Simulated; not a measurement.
# MgB2C2 (Pnnm): V_C-H, q = +1, part 2 of 2

How does the lattice of MgB2C2 (Pnnm) respond to V_C-H at charge +1, and which states lie at the filling edge? The model is a cell of 80 host atoms with 1 C taken out and 1 H put in.

Plane-wave PAW DFT, PBEsol; relaxation and single points of a defect supercell at fixed charge in a uniform background.

So far: Starting point; Relaxation, PBEsol.

**2. Relaxation, PBEsol (continued)**

Level of this step: plane-wave PAW DFT, PBEsol; relaxation of all atoms of a defect supercell at fixed charge in a uniform background.

Relaxation path:

| step | energy less that of the first step (eV) | largest force component (eV/Å) |
| --- | --- | --- |
| 1 | 0.0000 | 4.1763 |
| 2 | -5.2968 | 2.3489 |
| 3 | -7.0987 | 0.7197 |
| 4 | -7.2515 | 0.5160 |
| 5 | -7.3417 | 0.3679 |
| 6 | -7.3778 | 0.1221 |
| 7 | -7.3938 | 0.1033 |
| 8 | -7.4074 | 0.2555 |
| 9 | -7.4348 | 0.3523 |
| 10 | -7.4570 | 0.3560 |
| 11 | -7.4134 | 0.5185 |
| 12 | -7.4818 | 0.3491 |
| 13 | -7.4872 | 0.0845 |
| 14 | -7.4899 | 0.0801 |
| 15 | -7.4906 | 0.0280 |
| 16 | -7.4908 | 0.0110 |

Relaxation step 11 was tried and not accepted.

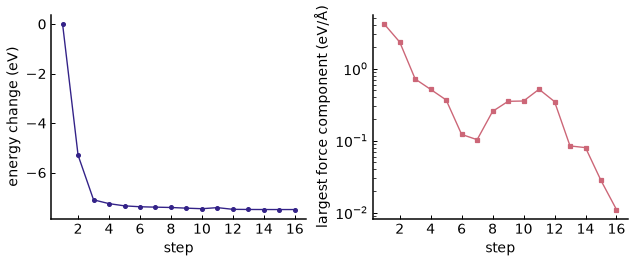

Energy and largest force along the relaxation.

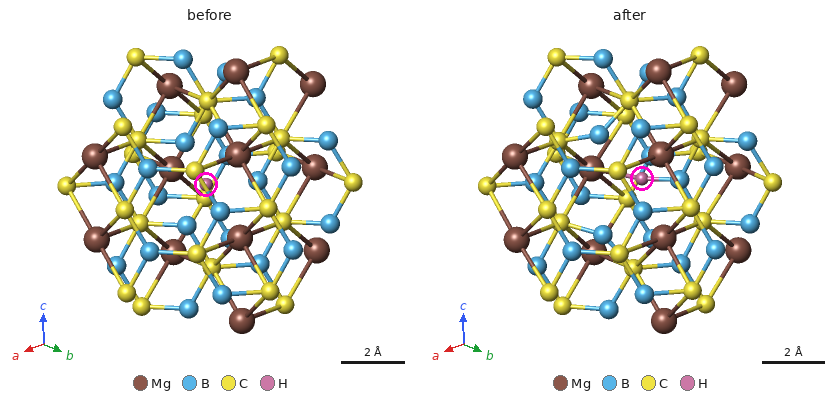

Before and after: the atoms that start within 5 Å of the centre. H80, which moves most, is ringed if it is among them.

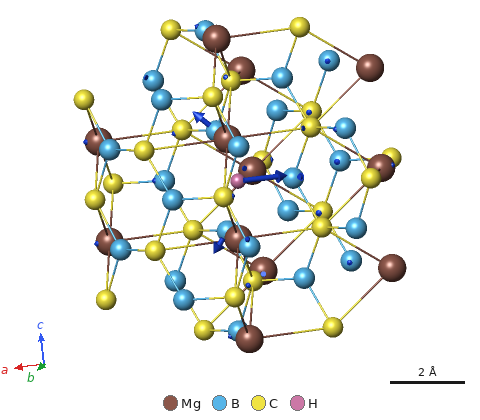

Displacements in the relaxation from the typed sites near the centre, exaggerated, the mean shift taken out; the longest in the cell stands for 0.93 Å.

The atoms that moved most (Å, from the sites as typed, ahead of the random displacement, the mean shift of all atoms taken out):

| atom | dx | dy | dz | length |
| --- | --- | --- | --- | --- |
| H80 | -0.428 | -0.820 | -0.029 | 0.925 |
| B71 | 0.221 | 0.216 | 0.315 | 0.441 |
| B52 | 0.184 | 0.112 | -0.283 | 0.356 |
| B45 | -0.005 | -0.144 | -0.006 | 0.144 |
| C58 | -0.025 | 0.083 | -0.003 | 0.087 |
| Mg43 | 0.060 | 0.062 | -0.003 | 0.086 |
| Mg62 | 0.059 | 0.061 | 0.008 | 0.085 |
| B47 | -0.031 | 0.076 | 0.001 | 0.082 |

The largest force component ends at 0.0110 eV/Å, within the tolerance of 0.02 eV/Å. The energy fell by 7.49 eV, counted from the randomly displaced start.

Neighbours of the ideal centre at the end:

| atom | distance (Å) |
| --- | --- |
| H80 | 0.844 |
| B45 | 1.611 |
| B52 | 1.929 |
| B71 | 1.976 |
| Mg63 | 2.352 |
| Mg44 | 2.361 |
| Mg42 | 2.442 |
| C76 | 2.666 |
| C56 | 2.685 |

Neighbours of the added atoms: H80: B45 1.26, Mg42 2.08, B52 2.23 Å.

Among the atoms that came to bonding distance: B45–H80 1.26 Å (from 1.70).

**3. Single point**

This run also reports how far each state near the gap is spread, and the spin density at the nuclei.

Contents of qp1_M2.point/input.yaml:

```yaml
crystal:
  checkpoint: "../qp1_M2.relax.run"
  host: checkpoint
total_charge: 1
basis:
  ecutwfc: 420
  xc_grid: 2
hamiltonian:
  xc: pbesol
kpoints:
  mp_grid: { grid: [1, 1, 1] }
magnetization:
  spin_polarized: true
  initial_magnetization: 2
  spin_locking: { lock_magnetization: hard }
scf:
  occupations: { method: fixed }
  max_iter: 80
output:
  forces: true
  eigenvalues: true
  charged_corrections:
    epsilon: [10.49, 6.47, 9.37]
    static_epsilon: [15.98, 10.31, 13.23]
    defect_position: [0.497092, 0.282568, 0.625]
  eigenstates: { localisation: true }
  populations: true
  efg: {}
  band_densities: [{ bands: [v1, v1] }, { bands: [c1, c1] }]
  write_density: true
  write_potential: true
  volumetric_format: npy
checkpoint:
  read: "../qp1_M2.relax.run"
  write: "../qp1_M2.point.run"
  compress: false
  write_wavefunctions: false
  write_every: 100000
```

Command:

```console
$ dft run input.yaml --threads 4 --pin off --max-ram 6594MiB --backend cpu --events-out ev --progress --plain --runs-dir out
```

Numbers of over 12 decimals in the logs are rounded to 6 here.

What it wrote:

```text
[...]
crystal.checkpoint: the structure is that of <dir>, a `relax` run, at its step 16: its result, under pbesol at a charge of 1 e; 80 atoms read, 0 with a starting moment; crystal.structure_sha256 for this input is
[...]
Crystal: 80 atoms, lattice volume = 732.606 Å³
Basis set: ecut = 420 eV, 14317 PW (Γ), exchange–correlation on 120×120×150 points (8 copies of the dense FFT grid, shifted against one another)
Bands: 271, of which v1, the nominal top of the filled ones, is band 190 counted from 1 (189 counted from 0)
Symmetry: 1 space group operations
[...]
k-points: 1
[...]
Stability of the state it starts from, as read at its close in the collinear treatment: not read negative (Ritz values of 1 − χ₀K, real part plus size of imaginary part, from 0.92 to 1.3, by its mixing steps under no symmetry); [...]
Starting moments: Σ|m| = 2 μB on 80 of 80 sites; this step starts from the density that it was given
[...]
SCF iter   1: F=—  HF=-43158.329119 eV  |F-HF|=—  |Δ(HF+E_count)|=         —  Δρ=1.48e-7 (↑1.48e-7 ↓1.20e-7)  dr2=4.49e-10  dr2_m=6.66e-11  M=2.000 μB ∫|m|=2.213 μB  β_m=0.30  ethr=1.00e-12  ⟨swp⟩=3.5  Hψ=1274  notcnv=0
[...]
SCF iter   2: F=-43158.329119 eV  HF=-43158.329119 eV  |F-HF|=4.37e-11  |Δ(HF+E_count)|=  3.64e-11  Δρ=1.06e-7 (↑1.06e-7 ↓9.12e-8)  dr2=1.50e-10  dr2_m=4.16e-11  M=2.000 μB ∫|m|=2.213 μB  ethr=1.00e-12  ⟨swp⟩=5.0  Hψ=1842  notcnv=0
SCF 1 converged in 2 iterations: F = -43158.329119 eV  dr2 = 1.50e-10
[...]
SCF converged after 2 iterations
[...]
Magnetization: 2.0000 μB (191.0000 up, 189.0000 down)
Absolute magnetization: 2.2157 μB (∫|ρ↑−ρ↓|, with the PAW one-centre terms)
[...]
Per-site moments (μB) at R_I (Å): [(0.00261195, 0.953301), (0.000859846, 0.948323), (0.00149781, 0.952849), [... 77 left out ...]
Free energy (F): -43158.329119 eV
[...]
Internal energy: -43158.329119 eV  (E = F + TS)
E sigma→0 (E₀):  -43158.329119 eV
Fermi energy:    8.745297 (↑ 8.933689, ↓ 7.742122) eV
[...]
--- Forces (eV/Å), atoms counted from 1 ---
  atom   1  Mg     0.00007459    -0.00019239    -0.00008127
  atom   2  Mg     0.00095839    -0.00040473    -0.00036019
  [... 39 atoms left out ...]
  atom  42  Mg    -0.00362582     0.00230433    -0.00043412
  [... 1 atom left out ...]
  atom  44  Mg    -0.00218184    -0.00098207     0.00151794
  atom  45  B      0.01102974     0.00284187    -0.00349371
  [... 6 atoms left out ...]
  atom  52  B      0.00356978    -0.00472210    -0.00823825
  [... 3 atoms left out ...]
  atom  56  C     -0.00036290    -0.00047438    -0.00157167
  atom  57  C     -0.00079955     0.00158564     0.00329501
  [... 5 atoms left out ...]
  atom  63  Mg    -0.00042815     0.00010281    -0.00038352
  [... 7 atoms left out ...]
  atom  71  B     -0.00017019    -0.00007632    -0.00059414
  [... 4 atoms left out ...]
  atom  76  C     -0.00088721    -0.00191576     0.00274141
  [... 3 atoms left out ...]
  atom  80  H     -0.00829025     0.00163224     0.00209859
  max |Σ_I F_I| component: 8.07e-6 eV/Å
--- PAW observables at the nuclei: V_zz in 10²¹ V/m², potentials from the cell's mean, atoms counted from 1 ---
  [... 82 lines on atoms farther from the defect left out ...]
  atom  42  Mg V_zz =    +1.395647   η = 0.0713   by run symmetry: allowed
            electrostatic potential = -1101.543781 V   contact ρ = 7762.699215 e/Å³   contact ρ_s (e/Å³): all electrons +0.061729, valence +0.063415
  [... 2 lines on atoms farther from the defect left out ...]
  atom  44  Mg V_zz =    +0.699561   η = 0.4963   by run symmetry: allowed
[...]
atom  45  B  V_zz =    +2.094239   η = 0.9059   by run symmetry: allowed
[...]
atom  52  B  V_zz =    -3.726415   η = 0.2832   by run symmetry: allowed
[...]
atom  56  C  V_zz =    +2.757723   η = 0.0652   by run symmetry: allowed
[...]
atom  57  C  V_zz =    +1.868996   η = 0.6813   by run symmetry: allowed
[...]
atom  63  Mg V_zz =    +0.614112   η = 0.5684   by run symmetry: allowed
[...]
atom  71  B  V_zz =    -3.472191   η = 0.6472   by run symmetry: allowed
[...]
atom  76  C  V_zz =    +2.814179   η = 0.1088   by run symmetry: allowed
[...]
atom  80  H  V_zz =    +1.852983   η = 0.0266   by run symmetry: allowed
[...]
F Makov-Payne    = n/a  (the rows are of the electrons' constant alone; dft place-levels tells what screens the charge)
[...]
--- Band table (eV) ---
[...]
--- Löwdin populations: 80 sites ---
  site symbol       q [e]    m [muB]
     0     Mg      8.3171     0.0032
     1     Mg      8.3170    -0.0001
  [... 39 atoms left out ...]
    41     Mg      8.3452     0.0048
  [... 1 atom left out ...]
    43     Mg      8.3577     0.0446
    44      B      3.3529     0.1696
  [... 6 atoms left out ...]
    51      B      3.0553     0.1615
  [... 3 atoms left out ...]
    55      C      4.5832     0.0023
    56      C      4.6105     0.0003
  [... 5 atoms left out ...]
    62     Mg      8.3546     0.0460
  [... 7 atoms left out ...]
    70      B      3.0977     0.3388
  [... 4 atoms left out ...]
    75      C      4.5782    -0.0012
  [... 3 atoms left out ...]
    79      H      1.0383     0.0192
  spilling = 0.005201 (of n_electrons = 380.000000)
--- Band densities, each state counted as filled ---
  window                                       electrons  max residual (eV)  cut levels
  bands: [v1, v1]                    1.000000 + 1.000000             4.2e-6           0
  bands: [c1, c1]                    1.000000 + 1.000000             2.2e-6           0
```

Wall time 12 s (4 threads of Intel Xeon Platinum 8375C at 2.90GHz (Ice Lake), shared host); peak memory 1.4 GiB; 45 s of CPU time.

States next to the filling edge at the first k-point, on the run's own zero (eigenstates.tsv). The participation number counts the atoms that a state is spread over, of 80; bands count from 0.

| spin | band | energy (eV) | occupation | participation | largest share on | share |
| --- | --- | --- | --- | --- | --- | --- |
| down | 183 | 6.944 | 1.00 | 43.8 | C73 | 0.05 |
| down | 184 | 7.038 | 1.00 | 28.9 | C17 | 0.07 |
| down | 185 | 7.068 | 1.00 | 27.2 | C53 | 0.10 |
| down | 186 | 7.174 | 1.00 | 34.7 | C75 | 0.06 |
| down | 187 | 7.732 | 1.00 | 57.2 | C72 | 0.03 |
| down | 188 | 7.742 | 1.00 | 32.1 | C72 | 0.04 |
| down | 189 | 8.557 | 0.00 | 24.3 | B52 | 0.08 |
| down | 190 | 9.177 | 0.00 | 34.7 | B52 | 0.08 |
| down | 191 | 9.201 | 0.00 | 34.1 | B71 | 0.08 |
| down | 192 | 9.501 | 0.00 | 42.8 | B65 | 0.06 |
| down | 193 | 9.636 | 0.00 | 51.7 | B32 | 0.04 |
| up | 185 | 7.046 | 1.00 | 27.2 | C53 | 0.10 |
| up | 186 | 7.141 | 1.00 | 36.1 | C75 | 0.06 |
| up | 187 | 7.691 | 1.00 | 58.6 | C14 | 0.03 |
| up | 188 | 7.733 | 1.00 | 31.0 | C72 | 0.04 |
| up | 189 | 8.123 | 1.00 | 26.3 | B71 | 0.08 |
| up | 190 | 8.934 | 1.00 | 32.0 | B71 | 0.10 |
| up | 191 | 9.069 | 0.00 | 33.7 | B52 | 0.09 |
| up | 192 | 9.342 | 0.00 | 44.4 | B45 | 0.05 |
| up | 193 | 9.542 | 0.00 | 49.9 | B12 | 0.05 |
| up | 194 | 9.687 | 0.00 | 41.7 | B6 | 0.08 |
| up | 195 | 10.177 | 0.00 | 23.4 | B52 | 0.17 |

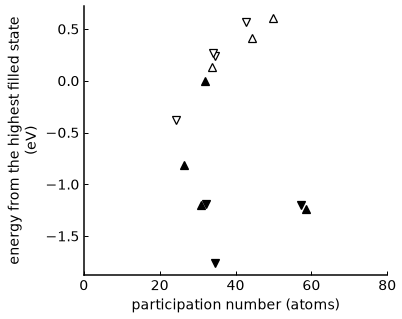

States next to the filling edge at the first k-point: energy against spread. Filled marks are occupied, open marks empty; triangles up and down are the spins.

Under PBEsol at the zone centre alone, the highest filled state is spin up, spread over 32 of 80 atoms, and the lowest empty one, 0.38 eV below it, is spin down, spread over 24 of 80 atoms.

Löwdin populations of the atoms near the centre, and their excess over far atoms of the same element, which can also hold differences between inequivalent host sites (the log counts sites from 0):

| atom | distance from the centre (Å) | electrons | excess |
| --- | --- | --- | --- |
| H80 | 0.84 | 1.038 | - |
| B45 | 1.61 | 3.353 | 0.213 |
| B52 | 1.93 | 3.055 | -0.084 |
| B71 | 1.98 | 3.098 | -0.042 |
| Mg63 | 2.35 | 8.355 | 0.036 |
| Mg44 | 2.36 | 8.358 | 0.039 |
| Mg42 | 2.44 | 8.345 | 0.027 |
| C76 | 2.67 | 4.578 | -0.046 |

The largest moments in the atoms' spheres: B71 0.07, B52 0.03, B64 0.03, B46 0.02, Mg63 0.02, Mg44 0.02 μB.

Isotropic hyperfine couplings from the contact spin densities (Fermi contact term with core polarisation, no dipolar part), the largest:

| atom | isotope | distance from the centre (Å) | contact spin density (e/Å³) | A (MHz) |
| --- | --- | --- | --- | --- |
| B71 | 11B | 1.98 | 0.278 | 29.5 |
| H80 | 1H | 0.84 | 0.0878 | 29.1 |
| B45 | 11B | 1.61 | 0.145 | 15.5 |
| B46 | 11B | 3.17 | 0.125 | 13.3 |
| Mg63 | 25Mg | 2.35 | 0.505 | -10.3 |
| Mg44 | 25Mg | 2.36 | 0.489 | -9.9 |
| B32 | 11B | 4.27 | 0.0856 | 9.1 |
| B12 | 11B | 4.26 | 0.0644 | 6.8 |
| C54 | 13C | 3.73 | 0.0819 | 6.8 |
| B52 | 11B | 1.93 | 0.0547 | 5.8 |

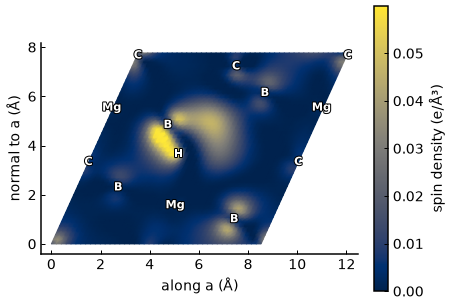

Spin density in the ab plane at fractional z = 0.625, through the centre, with atoms of Mg and B and C and H within 0.45 Å of it.

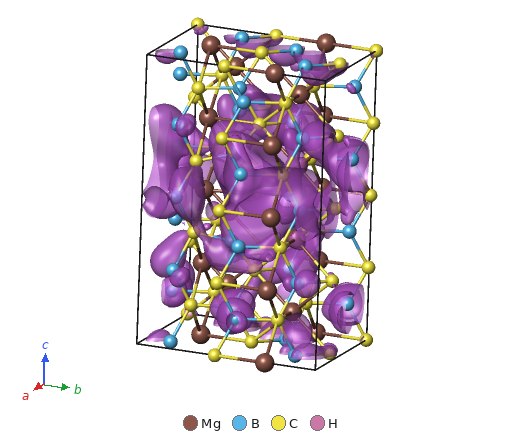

Surface of spin density = 0.0045 e/Å³, which holds about 70 % of the integral of its size.

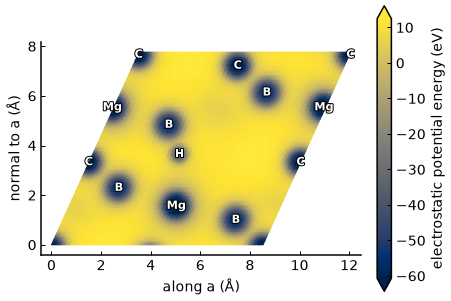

Electrostatic potential energy in the ab plane at fractional z = 0.625, through the centre, with atoms of Mg and B and C and H within 0.45 Å of it. With pseudopotentials it is smooth inside the atoms' cores, unlike the true potential.

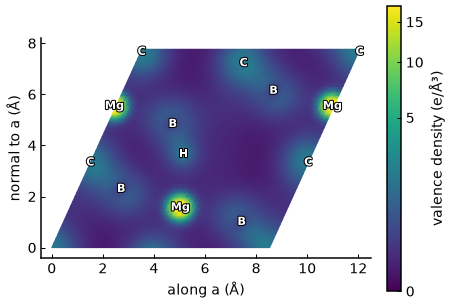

Valence density in the ab plane at fractional z = 0.625, through the centre, with atoms of Mg and B and C and H within 0.45 Å of it. It is the smooth field of the valence electrons, not physical close to the nuclei. The colour scale is stretched toward low values.

From the caveats of place-levels on the PBEsol run of this state at the zone centre alone, each cut to its opening words:

- charge +1 (2 μB): how wide its charge is, is not read beside other atoms or cores, and a band state would take no correction
- charge +1 (2 μB): its only k-point is the zone centre, where a defect's energies can be off by tenths of an eV or more
- charge +1 (2 μB): the far atoms show a dipole or second moment of the defect's charge, for which the correction takes or leaves out 0.056 eV: further moments aren't read, and [...]
- charge +1 (2 μB): its displacements don't fall off away from the defect: farther atoms stand 0.035 Å off the host's places
- charge +1 (2 μB): its moments are held at its close (magnetization.spin_locking), by a field of 0.188 eV a Bohr magneton, and its energy and levels are of the state that this [...]

**4. What came out**

| Item | Value |
| --- | --- |
| charge | +1 |
| total moment | 2.00 μB, locked in the input |
| energy over the lowest state of this charge, uncorrected | 0.96 eV |
| energy gained in the first finished relaxation of this state as set up | 7.49 eV, from the start as set up |
| largest displacement from the places given at the start | 0.93 Å |
| atoms nearest to the centre | H 0.84, B 1.61, B 1.93, B 1.98, Mg 2.35, Mg 2.36 Å |
| correction by place-levels, image charge and alignment (PBEsol) | 0.09 eV |
| highest filled state at the first k-point | spin up, spread over 32 of 80 atoms |
| lowest empty state at the first k-point | 0.38 eV below it, spin down, spread over 24 of 80 atoms |
| largest contact hyperfine coupling | 30 MHz (11B, B71) |

**Reading.** At charge +1 the cell relaxes by 7.49 eV from its start (a figure that depends in part on that start) in its first finished relaxation; after the last one (PBEsol) atoms stand up to 0.93 Å from the places given at the start; at the first k-point the highest filled state is spread over 32 of 80 atoms and the lowest empty one lies 0.38 eV below it. place-levels (PBEsol) holds charge +1 at 0 μB (lowest) and 2 μB (0.97 eV over the lowest), and puts (+2/+1) at -0.42 eV (no change of the lowest state) and (+1/0) at 0.88 eV above the valence top, with a gap of 1.29 eV. Another run of this charge, with another spin or start, lies 0.96 eV lower under PBEsol at the zone centre alone, so this is not the ground state. The energy fell by 7.491 eV from the randomly displaced start; against the sites as typed, H80 ends farthest off, by 0.93 Å, once the mean shift is taken out. Keep in mind: sampling at the zone centre alone can move energies of charged and open-shell states by tenths of an eV or more in cells of this size; the images are only 8.5 Å apart; PBEsol makes the gap too small and tends to spread out bound carriers.

[Logs are printed without paths, hosts, clocks, repeated set-up lines and the standing remarks that a program may print on its own settings, such as how far it seeks lower states.]

[Hosts, paths, dates, database ids (printed as entryN), source tags and the programs' standing remarks are cut or masked in the printed files.]

[A defect's name tells the site on which it was built; relaxed atoms can leave that site.]

[For some hosts the program warned that the k-mesh of the response run may be too coarse for force constants and the static dielectric constant; such warnings are not shown here.]
